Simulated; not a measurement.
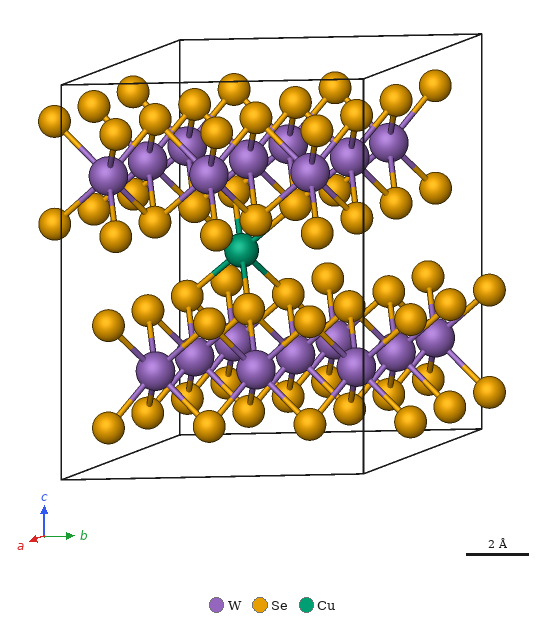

*The structure (ball-and-stick view of the cell of the calculation, seen slightly off an axis; bonded neighbours outside the cell are drawn too). An atom can appear more than once, as a periodic image.*

Near neighbours in the periodic cell (some may lie outside the picture): W has 6 Se at 2.53 to 2.54 Å; Se has 1 Cu at 2.50 Å and 3 W at 2.54 Å; Se has 3 W at 2.53 to 2.54 Å; Cu has 6 Se at 2.50 Å.

**Single-point calculation of CuW18Se36 (charge +1) (part 1 of 3)**

System: CuW18Se36 (defect cell, 55 atoms in the cell, total charge +1).
Method: DFT PBE, scalar-relativistic, plane waves, PAW, spin-polarised.

The structure derives from an entry of the Crystallography Open Database.

### The input
```yaml
crystal:
  lattice:
    - [9.87, 0.0, 0.0]
    - [-4.935, 8.547671, 0.0]
    - [0.0, 0.0, 12.97]
  atoms:
    - { symbol: W, position: [0.1105771869, 0.2233998118, 0.2455701693] }
    - { symbol: W, position: [0.110260856, 0.5577823917, 0.2452186669] }
    - { symbol: W, position: [0.1104535262, 0.8891163308, 0.2452303317] }
    - { symbol: W, position: [0.4446177615, 0.2234240618, 0.2455520354] }
    - { symbol: W, position: [0.4447070068, 0.5575902463, 0.2455386076] }
    - { symbol: W, position: [0.4432616183, 0.8897483277, 0.2468632183] }
    - { symbol: W, position: [0.7783180695, 0.2248296294, 0.2468410538] }
    - { symbol: W, position: [0.7791878293, 0.5577156355, 0.2452048304] }
    - { symbol: W, position: [0.7782885502, 0.8897714139, 0.2468627162] }
    - { symbol: W, position: [0.2218726258, 0.112028173, 0.754629789] }
    - { symbol: W, position: [0.2217892717, 0.4461053063, 0.7546362444] }
    - { symbol: W, position: [0.2232316, 0.7797179149, 0.7533197327] }
    - { symbol: W, position: [0.5560483471, 0.1118770158, 0.754954242] }
    - { symbol: W, position: [0.555935853, 0.4460638529, 0.7546244573] }
    - { symbol: W, position: [0.556242829, 0.7807554017, 0.7549609527] }
    - { symbol: W, position: [0.8873345864, 0.1117835905, 0.7549737445] }
    - { symbol: W, position: [0.8882132262, 0.4447269435, 0.7533263858] }
    - { symbol: W, position: [0.8881889432, 0.7797429591, 0.7533389194] }
    - { symbol: Se, position: [0.1104227108, 0.2233588358, 0.6251962884], spin: 0.2 }
    - { symbol: Se, position: [0.1110573091, 0.5569005158, 0.6238121152] }
    - { symbol: Se, position: [0.1110399035, 0.8904187052, 0.6238426137] }
    - { symbol: Se, position: [0.4445617594, 0.2233762025, 0.625121314] }
    - { symbol: Se, position: [0.444649375, 0.5576595538, 0.6252639354], spin: 0.2 }
    - { symbol: Se, position: [0.445455303, 0.8909249474, 0.6239554822] }
    - { symbol: Se, position: [0.7770708183, 0.2225123729, 0.623979627] }
    - { symbol: Se, position: [0.7775227139, 0.5569162091, 0.6238386166] }
    - { symbol: Se, position: [0.77715158, 0.8908773621, 0.6239392263] }
    - { symbol: Se, position: [0.2221342366, 0.1125094488, 0.1161004578] }
    - { symbol: Se, position: [0.2220784601, 0.4460185219, 0.116204485] }
    - { symbol: Se, position: [0.2221899241, 0.7793310391, 0.1160770607] }
    - { symbol: Se, position: [0.5560196158, 0.1119890187, 0.1171138827] }
    - { symbol: Se, position: [0.5556522348, 0.4459883393, 0.1161508538] }
    - { symbol: Se, position: [0.556046133, 0.780298592, 0.117090777] }
    - { symbol: Se, position: [0.8877679759, 0.1119991861, 0.1171093128] }
    - { symbol: Se, position: [0.8887766328, 0.4458390973, 0.1160074055] }
    - { symbol: Se, position: [0.888889295, 0.779299381, 0.1160819887] }
    - { symbol: Se, position: [0.1108553286, 0.2235781769, 0.884028982] }
    - { symbol: Se, position: [0.1104569617, 0.557491437, 0.8830952357] }
    - { symbol: Se, position: [0.11047446, 0.8892079556, 0.8830699475] }
    - { symbol: Se, position: [0.4443648709, 0.2235983024, 0.8840813379] }
    - { symbol: Se, position: [0.444423426, 0.5571753113, 0.8839779603] }
    - { symbol: Se, position: [0.4443033759, 0.8903651957, 0.8841068997] }
    - { symbol: Se, position: [0.7776220791, 0.2236372017, 0.8841035097] }
    - { symbol: Se, position: [0.7787422806, 0.5574757316, 0.8830862064] }
    - { symbol: Se, position: [0.777736875, 0.890316903, 0.8841638302] }
    - { symbol: Se, position: [0.2219325942, 0.1120701042, 0.3750709858] }
    - { symbol: Se, position: [0.221859624, 0.4462864785, 0.3749210736], spin: 0.2 }
    - { symbol: Se, position: [0.2210370117, 0.7787310233, 0.3762215129] }
    - { symbol: Se, position: [0.5554595805, 0.1126458984, 0.3763304582] }
    - { symbol: Se, position: [0.5560954485, 0.4462141959, 0.3749580689], spin: 0.2 }
    - { symbol: Se, position: [0.5554364381, 0.7790997893, 0.3763683869] }
    - { symbol: Se, position: [0.8889741798, 0.1126603503, 0.3763445971] }
    - { symbol: Se, position: [0.8893468405, 0.4469846217, 0.3762403119] }
    - { symbol: Se, position: [0.8894316146, 0.7787001456, 0.3762049217] }
    - { symbol: Cu, position: [0.3332851655, 0.3354477273, 0.500079007], spin: 0.2 }
magnetization:
  spin_polarized: true
total_charge: 1
basis:
  ecutwfc: 420
  fft_grid_basis: typed
kpoints:
  mp_grid: { grid: [3, 3, 1] }
hamiltonian:
  xc: pbe
  pseudopotentials: { kind: paw }
scf:
  occupations: { method: gaussian, width: 0.05 }
output:
  forces: true
  stress: false
  eigenvalues: true
  bader: true
  write_density: true
  volumetric_format: npy
  populations: true
```

Hardware: 8 threads of Arm Neoverse V1, 24 GiB of memory available, shared host.

Launched with:
```bash
dft run input.yaml --threads 8 --pin off --max-ram 16384MiB --backend cpu --events-out ev --progress --plain --runs-dir out
```

### The program's output
```
Engine: dft, aarch64-unknown-linux-gnu
Pseudopotentials: kind: paw
Pseudopotential: W, paw, valence charge 14, recommended cutoff 420 eV (normal), W.paw
Pseudopotential: Se, paw, valence charge 16, recommended cutoff 420 eV (normal), Se.paw
Pseudopotential: Cu, paw, valence charge 19, recommended cutoff 420 eV (normal), Cu.paw
Functional definition: PBE
  parameter kappa = 0.804
  parameter beta = 0.06672455060314922
  exchange = pbe_x(kappa = kappa, mu = beta*pi^2/3)
  correlation = pbe_c(beta = beta)
Crystal: 55 atoms, lattice volume = 1094.221 Å³
Basis set: ecut = 420 eV, 21415 PW (Γ), exchange–correlation on 144×144×180 points (8 copies of the dense FFT grid, shifted against one another)
Bands: 509, of which v1, the nominal top of the filled ones, is band 423 counted from 1 (422 counted from 0)
Symmetry: 1 space group operations
Space group: P1 (ITA 1), of the structure as read, at distance tolerance 1.0e-4 Å
Magnetic group: BNS 1.1 (UNI 1), of the structure as read, at distance tolerance 1.0e-4 Å
k-points: 5 of 9 (time reversal used)
Non-local potential: W, projectors of the file, l = 0: 3, l = 1: 2, l = 2: 2, l = 3: 1
Non-local potential: Se, projectors of the file, l = 0: 2, l = 1: 2, l = 2: 3, l = 3: 1
Non-local potential: Cu, projectors of the file, l = 0: 3, l = 1: 2, l = 2: 3, l = 3: 1
PAW form: soft (Blöchl's): semilocal exchange-correlation on the pseudo side does not see the compensation charge
PAW one-centre angular grid: W, 590 points (default); XC on 64 Gauss nodes
PAW one-centre angular grid: Se, 590 points (default); XC on 64 Gauss nodes
PAW one-centre angular grid: Cu, 590 points (default); XC on 64 Gauss nodes
Initial density: superposition of atomic densities (chi_scale 0.1, normalization cell, long waves kept (reshape's long-wave potential 0.35 eV rms))
Starting moments: Σ|m| = 1 μB on 5 of 55 sites
Initial wavefunctions: pseudopotential atomic-orbital guess
Functional: x = pbe(κ = 0.804, μ = 0.2195149727645171), c = pbe(β = 0.06672455060314922)
SCF iter   1: F=—  HF=-390483.596700 eV  |F-HF|=—  |Δ(HF+E_count)|=         —  Δρ=2.09e-2 (↑2.05e-2 ↓2.09e-2)  dr2=3.33e1  dr2_m=2.44e-2  M=0.000 μB ∫|m|=0.154 μB  β_m=0.30  ethr=3.10e-3  ⟨swp⟩=6.0  Hψ=18158  notcnv=0
Mixer restart at iter 1: flushing history
preconditioner: auto → Resta (q_TF=auto, 2.614 Å⁻¹)  ε∞=6.3  [insulator: Δε(μ)=0.307 eV  Ē_g=8.945 eV  σ=0.050 eV  W_gap=1.00  n_scr=316 (ndim 8)  ℏωp=20.5 eV  f_vac=0.020  D(μ)=0.00/eV (n_scr^D=0)  ε∞_Penn≈6.3]
spin=Collinear: Resta preconditioning applied to the charge; magnetization (m = ρ↑ − ρ↓) channel mixes plain (no charge-response kernel on spin).
SCF iter   2: F=—  HF=-390480.633129 eV  |F-HF|=—  |Δ(HF+E_count)|=    2.96e0  Δρ=1.28e-2 (↑1.25e-2 ↓1.28e-2)  dr2=1.24e1  dr2_m=1.26e-2  M=0.000 μB ∫|m|=0.118 μB  β_m=0.46  ethr=3.10e-3  ⟨swp⟩=2.0  Hψ=10160  notcnv=0  defer=790
SCF iter   3: F=—  HF=-390479.646533 eV  |F-HF|=—  |Δ(HF+E_count)|=   9.87e-1  Δρ=7.13e-3 (↑7.06e-3 ↓7.13e-3)  dr2=3.33e0  dr2_m=1.98e-3  M=0.000 μB ∫|m|=0.055 μB  β_m=0.48  ethr=1.46e-3  ⟨swp⟩=2.0  Hψ=10154  notcnv=0  defer=796
SCF iter   4: F=—  HF=-390479.449227 eV  |F-HF|=—  |Δ(HF+E_count)|=   1.97e-1  Δρ=5.19e-3 (↑5.06e-3 ↓5.19e-3)  dr2=8.85e-1  dr2_m=6.82e-5  M=0.000 μB ∫|m|=0.012 μB  β_m=0.54  ethr=3.94e-4  ⟨swp⟩=2.0  Hψ=9384  notcnv=0  defer=796
SCF iter   5: F=—  HF=-390479.384667 eV  |F-HF|=—  |Δ(HF+E_count)|=   6.46e-2  Δρ=1.48e-3 (↑1.48e-3 ↓1.42e-3)  dr2=1.51e-1  dr2_m=2.54e-5  M=0.000 μB ∫|m|=0.006 μB  β_m=0.57  ethr=1.05e-4  ⟨swp⟩=2.0  Hψ=10154  notcnv=0  defer=796
SCF iter   6: F=—  HF=-390479.366613 eV  |F-HF|=—  |Δ(HF+E_count)|=   1.81e-2  Δρ=6.97e-4 (↑6.97e-4 ↓6.86e-4)  dr2=5.62e-2  dr2_m=4.71e-6  M=0.000 μB ∫|m|=0.002 μB  β_m=0.55  ethr=1.78e-5  ⟨swp⟩=2.0  Hψ=9384  notcnv=0  defer=796
SCF iter   7: F=—  HF=-390479.369205 eV  |F-HF|=—  |Δ(HF+E_count)|=   2.59e-3  Δρ=5.19e-4 (↑5.19e-4 ↓5.12e-4)  dr2=1.03e-2  dr2_m=2.08e-6  M=0.000 μB ∫|m|=0.002 μB  β_m=0.77  ethr=6.65e-6  ⟨swp⟩=1.4  Hψ=5180  notcnv=0  defer=796
SCF iter   8: F=—  HF=-390479.379329 eV  |F-HF|=—  |Δ(HF+E_count)|=   1.01e-2  Δρ=1.15e-4 (↑1.14e-4 ↓1.15e-4)  dr2=1.75e-3  dr2_m=3.33e-8  M=0.000 μB ∫|m|=0.000 μB  β_m=0.75  ethr=1.22e-6  ⟨swp⟩=2.0  Hψ=9320  notcnv=0  defer=796
SCF iter   9: F=—  HF=-390479.379774 eV  |F-HF|=—  |Δ(HF+E_count)|=   4.46e-4  Δρ=6.34e-5 (↑6.32e-5 ↓6.34e-5)  dr2=4.46e-4  dr2_m=1.62e-8  M=0.000 μB ∫|m|=0.000 μB  β_m=0.76  ethr=2.07e-7  ⟨swp⟩=2.0  Hψ=8680  notcnv=0  defer=796
SCF iter  10: F=—  HF=-390479.379933 eV  |F-HF|=—  |Δ(HF+E_count)|=   1.59e-4  Δρ=5.90e-5 (↑5.90e-5 ↓5.82e-5)  dr2=2.91e-4  dr2_m=4.98e-9  M=0.000 μB ∫|m|=0.000 μB  β_m=0.66  ethr=5.27e-8  ⟨swp⟩=2.0  Hψ=8900  notcnv=0  defer=796
SCF iter  11: F=—  HF=-390479.379958 eV  |F-HF|=—  |Δ(HF+E_count)|=   2.44e-5  Δρ=4.36e-5 (↑4.36e-5 ↓4.26e-5)  dr2=6.52e-5  dr2_m=3.21e-9  M=0.000 μB ∫|m|=0.000 μB  β_m=0.70  ethr=3.44e-8  ⟨swp⟩=2.0  Hψ=5388  notcnv=0  defer=796
SCF iter  12: F=—  HF=-390479.379987 eV  |F-HF|=—  |Δ(HF+E_count)|=   2.94e-5  Δρ=8.27e-6 (↑8.16e-6 ↓8.27e-6)  dr2=3.77e-6  dr2_m=1.19e-9  M=0.000 μB ∫|m|=0.000 μB  β_m=0.85  ethr=7.70e-9  ⟨swp⟩=2.0  Hψ=9302  notcnv=0  defer=796
SCF iter  13: F=—  HF=-390479.379993 eV  |F-HF|=—  |Δ(HF+E_count)|=   5.44e-6  Δρ=4.03e-6 (↑4.03e-6 ↓3.91e-6)  dr2=1.22e-6  dr2_m=1.33e-10  M=0.000 μB ∫|m|=0.000 μB  β_m=0.89  ethr=4.46e-10  ⟨swp⟩=2.0  Hψ=9320  notcnv=0  defer=796
SCF iter  14: F=—  HF=-390479.379994 eV  |F-HF|=—  |Δ(HF+E_count)|=   8.42e-7  Δρ=2.85e-6 (↑2.85e-6 ↓2.84e-6)  dr2=9.61e-7  dr2_m=9.36e-12  M=0.000 μB ∫|m|=0.000 μB  β_m=0.73  ethr=1.44e-10  ⟨swp⟩=2.0  Hψ=9320  notcnv=0  defer=796
SCF iter  15: F=—  HF=-390479.379994 eV  |F-HF|=—  |Δ(HF+E_count)|=   2.81e-8  Δρ=1.15e-6 (↑1.15e-6 ↓1.14e-6)  dr2=1.09e-7  dr2_m=5.90e-13  M=0.000 μB ∫|m|=0.000 μB  β_m=0.73  ethr=1.14e-10  ⟨swp⟩=2.0  Hψ=6398  notcnv=0  defer=796
SCF iter  16: F=-390479.379994 eV  HF=-390479.379994 eV  |F-HF|=1.63e-8  |Δ(HF+E_count)|=   1.69e-8  Δρ=5.77e-7 (↑5.75e-7 ↓5.77e-7)  dr2=3.29e-8  dr2_m=2.01e-13  M=0.000 μB ∫|m|=0.000 μB  ethr=1.18e-11  ⟨swp⟩=9.8  Hψ=21962  notcnv=0
SCF 1 converged in 16 iterations: F = -390479.379994 eV  dr2 = 3.29e-8
  greatest PAW one-centre occupation: 1.000 electrons in one spin orbital (limit 2), on the Cu atom at site 54 (counted from 0), in its partial waves of l = 0
```

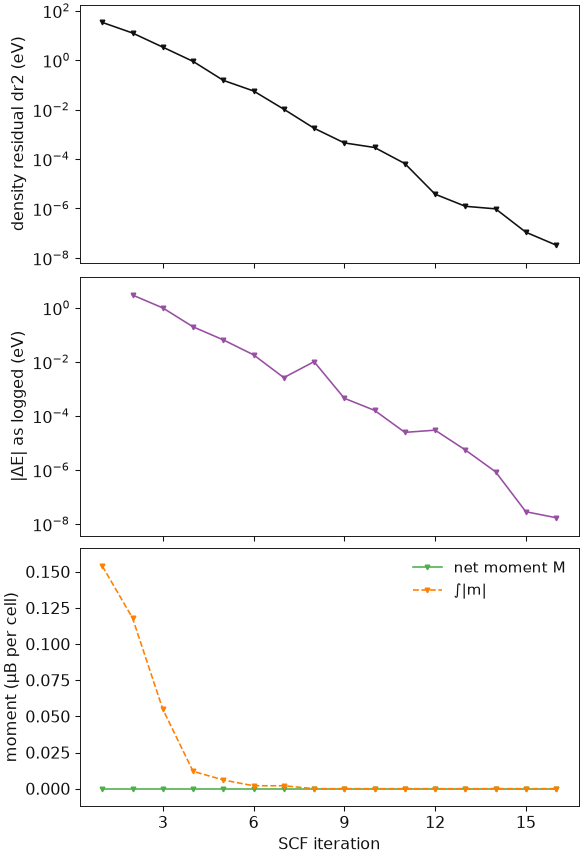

*Convergence of the self-consistent field: density residual dr2, size of the energy change and magnetic moment against the SCF iteration.*

The residual falls at every step. The net moment stays at 0.0 μB per cell, and ∫|m| falls to zero.

```
WARN: the starting moments were not kept: the SCF closed with an absolute magnetisation of 1.9e-6 μB, where they sum to 1 μB in size (5 sites). That is at most 0.1 of that sum. Measured as dr2_m measures the in/out step, that magnetisation stands 3.5e-14 eV from none, at or under the dr2_threshold of 1.0e-7 eV: it is no larger than a step whose dr2_m would equal this threshold. The system may hold no moment; this SCF shows only that its start led to no more than that. To try another start: raise the starting moments (crystal.atoms[].spin, magnetization.per_species, magnetization.initial_magnetization, or on a non-collinear deck that types none of these the spinor_matrix: blocks that start its atoms; where the total moment is fixed, keep their sum and leave initial_magnetization as it is; typed ones take the place of any that the run laid by itself, positive ones on a crystal's lanthanoids without a Hubbard term where scf.initial_density.shell_occupations: [] is typed) or, if the notice of its spin-set hold's release reads "site moments contracting" or "site moments show no strong build", lengthen the hold (scf.mixing.spin_hold: { on: { confirm: 4 } }). Each may lead to a state that holds a moment. A second SCF, from the converged charge density, with the starting moments and any scf.initial_density.shell_occupations laid on it anew, would have followed, and was not run: the deck does not ask for one (magnetization.retry_lost_moments is false, the default). To let it run, set magnetization.retry_lost_moments: true and run the deck again, where that key's refused combinations let it; where memory then withholds it, that run's warning says so.
SCF converged after 16 iterations
Magnetization: 0.0000 μB (423.0000 up, 423.0000 down)
Absolute magnetization: 0.0000 μB (∫|ρ↑−ρ↓|, with the PAW one-centre terms)
Spin contamination: 0.0000 ħ² per cell (⟨S²⟩ above its minimum at these occupations)
Per-site moments (μB) at R_I (Å): [(-3.781336334756747e-8, 1.0438070199426084), (6.880559103032256e-8, 1.0428859311768217), (6.081709072154466e-8, 1.0428530388301458), (-3.149115173077051e-8, 1.0438005266009394), (-1.599660996026805e-8, 1.0434934954538064), (-2.254522535372228e-8, 1.0454289540682986), (-2.945686943359283e-8, 1.0453900849173356), (7.108588010350745e-8, 1.0428636391894424), (-2.6837966346744535e-8, 1.045344758265796), (-3.781275766288341e-8, 1.043763335039897), (-1.1432450443374429e-8, 1.04355959508815), (-2.7821520910773836e-8, 1.0454476615555572), (6.47483867414815e-8, 1.0428250260524898), (-4.005107828647858e-8, 1.0438027784582165), (6.68771586749534e-8, 1.0429030734061977), (7.114777996576644e-8, 1.042841031319861), (-2.7561272207151915e-8, 1.0453615266325174), (-2.5950905579519324e-8, 1.045435928502456), (2.7231342458818197e-8, 1.0322627237192759), (1.0125334886838662e-9, 1.0475292524551612), (3.2702691084561804e-9, 1.0475777747022628), (-7.327147657568692e-9, 1.0333049201435767), (3.075533077364657e-8, 1.0307496821114301), (-1.2162876122155926e-8, 1.0454476615555572), (-1.2932997550923497e-8, 1.0453615266325174), (4.223437958767589e-9, 1.047527875092568), (-1.3443315971732492e-8, 1.045435928502456), (-6.842825294364215e-9, 1.046413185381658), (-9.216157206709699e-9, 1.046411786993238), (-1.1706350794269452e-8, 1.0428530388301458), (1.9886897396824687e-9, 1.0438005266009394), (-6.835213511798144e-9, 1.0463866010084668), (-1.4425439131901553e-9, 1.0434934954538064), (3.351327425749934e-9, 1.0438070199426084), (-1.2992822496401068e-8, 1.0428636391894424), (-1.112249527990714e-8, 1.0429109796424836), (-1.0549347457279535e-8, 1.0463513668266498), (1.1114409172748966e-10, 1.04355959508815), (3.4216945602694645e-9, 1.043763335039897), (-8.734596753664028e-9, 1.0464157228633875), (-1.0036860839355873e-8, 1.0464534414810598), (-1.2344406627034395e-8, 1.0428250260524898), (-1.2237261612001203e-8, 1.0428886037968998), (8.277378661599303e-10, 1.0438027784582165), (-1.357284908204693e-8, 1.042841031319861), (-8.467060754117828e-9, 1.0332651181028567), (3.006055294434759e-8, 1.0307966215966666), (-1.5505359762915314e-8, 1.0454289540682986), (2.5505875653929523e-9, 1.047573324186493), (2.8536183680415585e-8, 1.0321351899087767), (-1.5593572108106247e-9, 1.0475363013687375), (2.6549983704806776e-9, 1.0475358426472945), (-1.705845264269156e-8, 1.0453900849173356), (-1.231050544326514e-8, 1.045344758265796), (-3.019256597199867e-8, 1.0307496821114301)]
Free energy (F): -390479.379994 eV
Harris-Foulkes:  -390479.379994 eV  (|F-HF|=1.63e-8)
Internal energy: -390479.379994 eV  (E = F + TS)
E sigma→0 (E₀):  -390479.379994 eV
Fermi energy:    13.553740 eV
--- Per-component energies (eV) ---
  E_band       = -15390.665447
  E_kinetic    = 12698.779801
  E_local      = -106596.042667  (includes V_loc(G=0)·N_el)
  E_nonlocal   = -21013.881952
  E_hartree    = 51171.676514
  E_xc         = -8656.192913
  E_vxc        = -7964.019110  (∫ρ·V_xc dr)
  E_paw        = -224615.539552  (= ΣΔE_a)
  E_vpaw       = 5141.151040  (= ΣTr[D̂ρ^β])
  E_aug_tail   = -0.022247  (compensation charges beyond the density's cutoff)
  E_ewald      = -93468.156976
  E_smearing   = -0.000000  (= −TS)
  E_closure    = 0.000000  (closes the sum)
  E_deformation_potential = 19.166249  (in the stress; not in F)
  Σ components = -390479.379994   (vs F -390479.379994, Δ=0.00e0)
```
